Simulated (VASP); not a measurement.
# SnSe: electron bands, by element

SnSe (space group Pnma, No. 62), a = 11.818 Å, b = 4.181 Å and c = 4.763 Å. Computed with r²SCAN in VASP (2 × 6 × 5 k-points). The size of the dots shows how much of each state lies on each element, as shares of the weight projected on atoms.

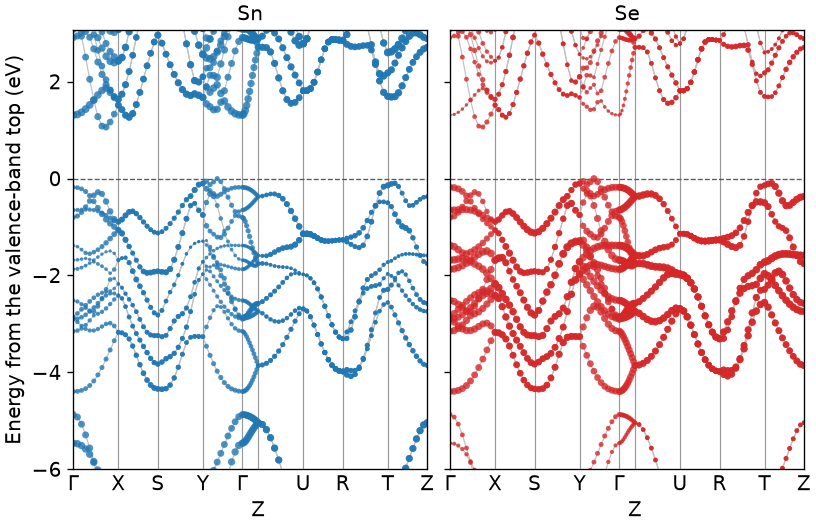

At the valence-band top, between Y and Γ (about 36 % of the way from Y), 66 % of the weight lies on Se and 34 % on Sn. At the conduction-band bottom, between X and Γ (about 27 % of the way from X), 65 % of the weight lies on Sn and 35 % on Se. On the lines shown, the highest filled state is between Y and Γ (about 36 % of the way from Y), the lowest empty one between X and Γ (about 27 % of the way from X). The gap between them is 1.06 eV and indirect; the smallest vertical gap is 1.40 eV, between X and Γ (about 36 % of the way from X). No spin–orbit coupling is included, which for Sn changes the bands noticeably.

Measured cost: 3.2 min on 8 MPI ranks of Intel Xeon 6975P-C (Granite Rapids), shared host (VASP, SCF and bands, r2SCAN, SnSe, 8 atoms, k-mesh 2×6×5, cutoff 400 eV).
